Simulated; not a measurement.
# Relaxation around Al on the Ga site in AlGaN₂

Al on the Ga site in AlGaN₂, a crystal with space group P3m1: charge state +1, in a supercell of 72 atoms whose total spin moment was set to 1 μB. The atoms were relaxed with PBEsol.

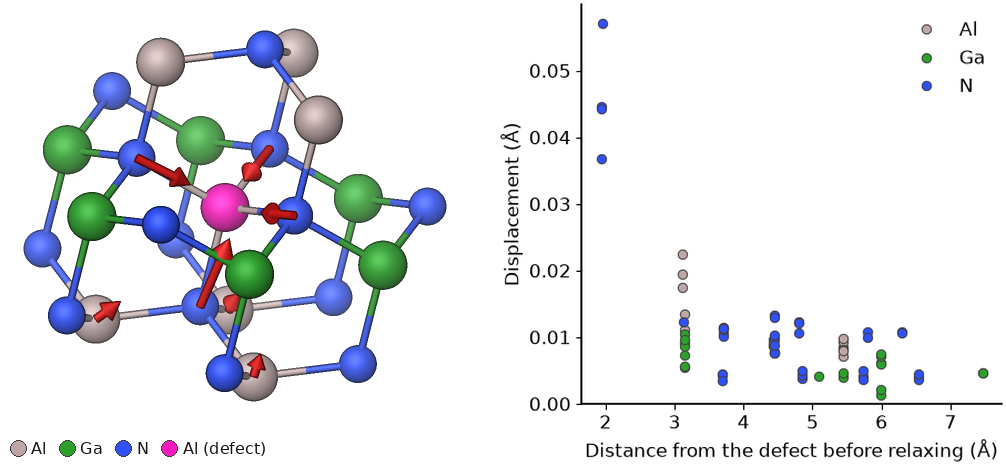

Left: the surroundings of the defect before relaxing, with arrows 26 times as long as the displacements. Right: how far each other atom moves.

The nearest neighbours of the Al atom are four N. Their distance from it shrinks from 1.94 to 1.89 Å on average. The largest displacement of another atom is 0.06 Å; beyond 4.7 Å, half the shortest distance between a defect and its periodic image, no atom moves by more than 0.02 Å.

The run (relaxation of atoms, PBEsol, spin-polarised, Al19Ga17N36, 72 atoms, charge +1, k-mesh 1×1×1, cutoff 420 eV) took 2 min on 4 threads of Arm Neoverse V2, shared host.
